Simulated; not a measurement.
# Single-point calculation, with input and output: CdF2

System: CdF2 (3 atoms in the cell).
Method: DFT, PBEsol, all-electron LAPW, scalar-relativistic; levels and slopes on a fine mesh, independent-particle optical spectra, no spin polarisation.

The structure derives from an entry of the Crystallography Open Database. Figures and captions count atoms from 1; the log counts them from 0 in places.

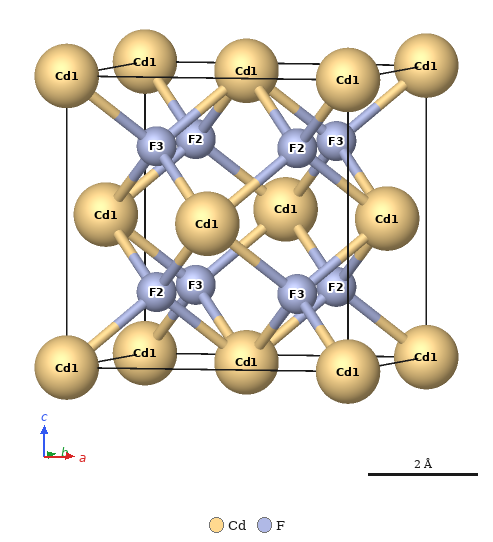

*The structure as given in the input (ball-and-stick view of the cell 4 times as large as that of the calculation, set on its symmetry axes, seen at an oblique angle; atoms are numbered from 1 in the order of the input). An atom can appear more than once, as a periodic image.*

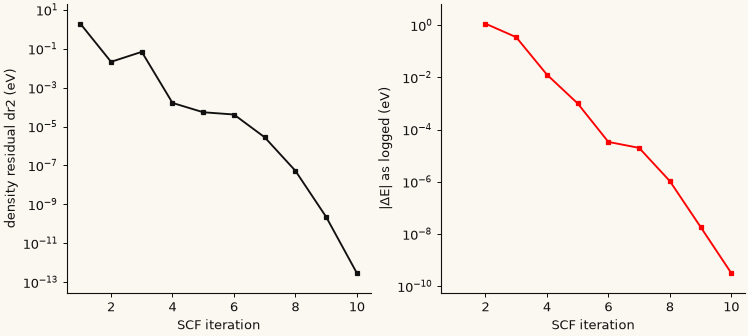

*Convergence of the self-consistent field: density residual dr2 and size of the energy change against the SCF iteration.*

The residual comes down, with one marked jump up, by a factor of about 3, at step 3.

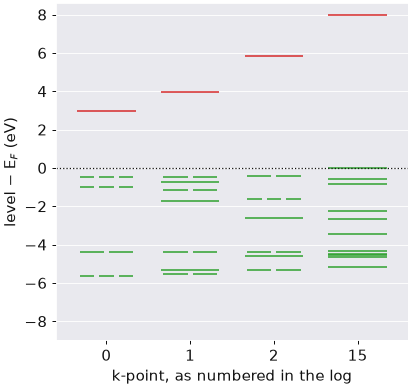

*Kohn–Sham levels near the Fermi level (dotted) at the few k-points that the log prints; levels within 0.02 eV of each other stand side by side.*

Among these points the highest filled and lowest empty levels are 2.96 eV apart, which is the gap on the mesh.

The input and output of the run follow.

## Input
```yaml
crystal:
  lattice:
    - [0.0, 2.69212021332, 2.69212021332]
    - [2.69212021332, 0.0, 2.69212021332]
    - [2.69212021332, 2.69212021332, 0.0]
  atoms:
    - { symbol: Cd, position: [0.0, 0.0, 0.0] }
    - { symbol: F, position: [0.25, 0.25, 0.25] }
    - { symbol: F, position: [0.75, 0.75, 0.75] }
kpoints:
  mp_grid: { grid: [6, 6, 6] }
scf:
  occupations: { method: fixed }
hamiltonian:
  xc: pbesol
  pseudopotentials: { kind: all_electron, lapw: { basis_error: 0.001 } }
output:
  forces: true
  stress: true
  eigenvalues: true
  eigenstates:
    nscf_kmesh: { grid: [10, 10, 10] }
    de_dk: true
    e_range: [-9, 12.95054708164]
  optics:
    e_range: [0, 25]
    de: 0.2
    sigma: 0.15
    bands: { spectra_wanted_up_to: 25 }
    nscf_kmesh: { grid: [10, 10, 10] }
checkpoint:
  write: ck
  write_wavefunctions: false
```

Run as:
```bash
dft run input.yaml --threads 2 --pin off --max-ram 6144MiB --backend cpu --events-out ev --progress --plain --runs-dir out
```

## Log
```
LAPW: plane waves up to 9.120 Å⁻¹, error target 1.0e-3 eV per atom; small_component_spin mean_spin; F in spheres of 1.049 Å, 7 of its electrons in bands, Dirac shells []; Cd in spheres of 1.282 Å, 30 of its electrons in bands, Dirac shells [] (how accurate: hamiltonian.pseudopotentials.lapw.basis_error, Limitations)
Engine: dft, x86_64-unknown-linux-gnu
Pseudopotentials: kind: all_electron
Pseudopotential: Cd, LAPW, valence charge 30, lapw/all_electron/scalar/gaussian/Cd, Koelling and Harmon's equation, gaussian nucleus
Pseudopotential: F, LAPW, valence charge 7, lapw/all_electron/scalar/gaussian/F, Koelling and Harmon's equation, gaussian nucleus
Functional definition: PBEsol
  exchange = pbesol_x
  correlation = pbesol_c
davidson cushion auto → on  (no smearing: the cushion is to keep the highest requested band from converging to the state above it; pin scf.eigensolver.cushion to override)
Crystal: 3 atoms, lattice volume = 39.022 Å³
Basis set: ecut = 316.8720302193984 eV, 531 PW (Γ), exchange–correlation at level 2
Bands: 27, of which v1, the nominal top of the filled ones, is band 22 counted from 1 (21 counted from 0)
Symmetry: 48 space group operations
Space group: Fm-3m (ITA 225), of the structure as read, at distance tolerance 3.4e-5 Å
k-points: 16 of 216
Non-local potential: Cd, projectors of the file, none
Non-local potential: F, projectors of the file, none
Initial density: superposition of atomic densities (chi_scale 0.1, normalization cell, long waves kept (reshape's long-wave potential 0.00 eV rms))
Initial wavefunctions: plane waves of lowest kinetic energy (no species holds an atomic orbital)
Functional: x = pbesol(κ = 0.804, μ = 0.12345679012345678), c = pbesol(β = 0.046)
iter 1 solved again at ethr=4.47e-3 eV; its pass at ethr=1.00e-1 eV (dr2=1.97e0 eV) is discarded
SCF iter   1: F=—  HF=-157589.239597 eV  |F-HF|=—  |Δ(HF+E_count)|=         —  Δρ=6.28e-2  dr2=1.97e0  ethr=4.47e-3  ⟨swp⟩=2.0  Hψ=2684  notcnv=0
preconditioner: auto → none  [insulator: Δε(μ)=4.020 eV  Ē_g=17.972 eV  n_scr=14 (ndim 8)  ℏωp=30.3 eV  f_vac=0.124  ε∞_Penn≈3.8]
iter 2 solved again at ethr=4.88e-5 eV; its pass at ethr=4.47e-3 eV (dr2=2.15e-2 eV) is discarded
SCF iter   2: F=—  HF=-157588.090951 eV  |F-HF|=—  |Δ(HF+E_count)|=    1.15e0  Δρ=1.06e-2  dr2=2.14e-2  ethr=4.88e-5  ⟨swp⟩=2.8  Hψ=2272  notcnv=0
SCF iter   3: F=—  HF=-157587.743292 eV  |F-HF|=—  |Δ(HF+E_count)|=   3.48e-1  Δρ=1.15e-2  dr2=6.98e-2  ethr=4.87e-5  ⟨swp⟩=3.1  Hψ=1570  notcnv=0
SCF iter   4: F=—  HF=-157587.730522 eV  |F-HF|=—  |Δ(HF+E_count)|=   1.28e-2  Δρ=7.23e-4  dr2=1.65e-4  ethr=4.87e-5  ⟨swp⟩=3.0  Hψ=1387  notcnv=0
SCF iter   5: F=—  HF=-157587.729513 eV  |F-HF|=—  |Δ(HF+E_count)|=   1.01e-3  Δρ=3.68e-4  dr2=5.46e-5  ethr=3.75e-7  ⟨swp⟩=3.1  Hψ=1429  notcnv=0
SCF iter   6: F=—  HF=-157587.729479 eV  |F-HF|=—  |Δ(HF+E_count)|=   3.38e-5  Δρ=2.87e-4  dr2=4.18e-5  ethr=1.24e-7  ⟨swp⟩=3.6  Hψ=1499  notcnv=0
SCF iter   7: F=—  HF=-157587.729459 eV  |F-HF|=—  |Δ(HF+E_count)|=   2.00e-5  Δρ=7.47e-5  dr2=2.82e-6  ethr=9.51e-8  ⟨swp⟩=3.0  Hψ=1349  notcnv=0
SCF iter   8: F=—  HF=-157587.729458 eV  |F-HF|=—  |Δ(HF+E_count)|=   1.07e-6  Δρ=1.03e-5  dr2=5.34e-8  ethr=6.41e-9  ⟨swp⟩=3.0  Hψ=1380  notcnv=0
SCF iter   9: F=—  HF=-157587.729458 eV  |F-HF|=—  |Δ(HF+E_count)|=   1.88e-8  Δρ=6.72e-7  dr2=2.28e-10  ethr=1.21e-10  ⟨swp⟩=3.0  Hψ=1390  notcnv=0
SCF iter  10: F=-157587.729458 eV  HF=-157587.729458 eV  |F-HF|=2.91e-11  |Δ(HF+E_count)|=  3.20e-10  Δρ=2.44e-8  dr2=2.94e-13  ethr=7.15e-12 (applied; sched 1.00e-12)  ⟨swp⟩=3.0  Hψ=1343  notcnv=0
SCF 1 converged in 10 iterations: F = -157587.729458 eV  dr2 = 2.94e-13
NSCF: frozen V_eff on 47 k-points
the basis was enlarged: its passes take 4.8 MiB over the memory plan, 2 of 2 planned eigensolver slots
NSCF: frozen V_eff on 1 k-points
NSCF: frozen V_eff on 1 k-points
NSCF: frozen V_eff on 47 k-points
SCF converged after 10 iterations
Free energy (F): -157587.729458 eV
Harris-Foulkes:  -157587.729458 eV  (|F-HF|=2.91e-11)
Internal energy: -157587.729458 eV  (E = F + TS)
E sigma→0 (E₀):  -157587.729458 eV
Fermi energy:    6.972296 eV
--- Per-component energies (eV) ---
  E_band       = -4247.641175
  E_kinetic    = 164804.351171
  E_xc         = -4688.999082
  E_electrostatic = -317703.081547  (all electrons and nuclei)
  E_smearing   = -0.000000  (= −TS)
  E_closure    = 0.000000  (closes the sum)
  E_atoms      = -157576.103138  (free atoms, spherical and without spin; not in F)
  Σ components = -157587.729458   (vs F -157587.729458, Δ=0.00e0)
  Basis errors (estimates in eV, not in F): energy 4.0e-4 per atom: plane waves 3.7e-4 (2.1e-4 summed), levels above the bands 0.0e0, relativity 8.6e-8, radial functions 2.3e-5, core shells 1.1e-7; eigenvalues (radial functions only) 1.6e-5; not estimated: angular momenta, meshes, grids; target (lapw.basis_error) 1.0e-3; muffin-tin radii F 1.049 Å, Cd 1.282 Å
--- Forces (eV/Å), atoms counted from 1 ---
  atom   1  Cd     0.00000000     0.00000000     0.00000000
  atom   2  F     -0.00000000     0.00000000     0.00000000
  atom   3  F     -0.00000000     0.00000000    -0.00000000
  max |Σ_I F_I| component: 2.78e-17 eV/Å
--- Stress (GPa, compression-positive) ---
       -0.015247      -0.000000       0.000000
       -0.000000      -0.015247       0.000000
        0.000000       0.000000      -0.015247
  P = ⅓ Tr σ = -0.0152 GPa (-0.152 kbar)
--- Band table (eV; the first three rows and the last of 16) ---
  k-point 0: bands = ["-378.6654", "-378.6654", "-378.6561", "-378.6561", "-378.6561", "-91.2683", "-52.4048", "-52.4048", "-52.4048", "-13.7300", "-12.5952", "1.3588", "1.3588", "1.3588", "2.6151", "2.6151", "5.9879", "5.9879", "5.9879", "6.5029", "6.5029", "6.5029", "9.9277", "19.5063", "19.5063", "19.5063", "24.4225"]
  k-point 1: bands = ["-378.6654", "-378.6654", "-378.6561", "-378.6561", "-378.6561", "-91.2683", "-52.4054", "-52.4049", "-52.4049", "-13.6406", "-12.6740", "1.4612", "1.4612", "1.6531", "2.5865", "2.5865", "5.2487", "5.8057", "5.8057", "6.2500", "6.5195", "6.5195", "10.9140", "18.4005", "19.9110", "19.9110", "25.9246"]
  k-point 2: bands = ["-378.6654", "-378.6654", "-378.6561", "-378.6561", "-378.6561", "-91.2683", "-52.4067", "-52.4051", "-52.4051", "-13.4151", "-12.8734", "1.6446", "1.6446", "2.3697", "2.6075", "2.6075", "4.3778", "5.3609", "5.3680", "5.3680", "6.5721", "6.5721", "12.8121", "16.9067", "20.8164", "20.8164", "25.2751"]
  k-point 15: bands = ["-378.6654", "-378.6654", "-378.6561", "-378.6561", "-378.6561", "-91.2682", "-52.4069", "-52.4061", "-52.4057", "-13.1797", "-13.0443", "1.7938", "2.3520", "2.4121", "2.4754", "2.6359", "3.5179", "4.3223", "4.7460", "6.1370", "6.3908", "6.9723", "14.9635", "17.5032", "18.3697", "19.6672", "22.4283"]
--- Fermi surface from the table of eigenstates not read: on its mesh, or on one of the eight of every second point, the electrons fill whole bands (an insulator's do; a metal wants a denser output.eigenstates.nscf_kmesh) ---
```

## Key numbers

| quantity | value |
| --- | --- |
| outcome | converged |
| space group (tolerance 0.01 Å) | Fm-3m (225) |
| electrons in bands (core shells apart) | 44 |
| free energy | −157587.7295 eV |
| Fermi energy | 6.972 eV |
| gap on the k-point mesh | 2.96 eV |
| pressure | −0.02 GPa |
| largest force (length of the vector) | under 0.001 eV/Å |
| hardware | 2 threads of Intel Xeon (Sapphire Rapids), 32 GiB of memory available, shared host |
| wall time | 24 s (CPU time 47 s) |
| peak memory | 0.42 GiB |
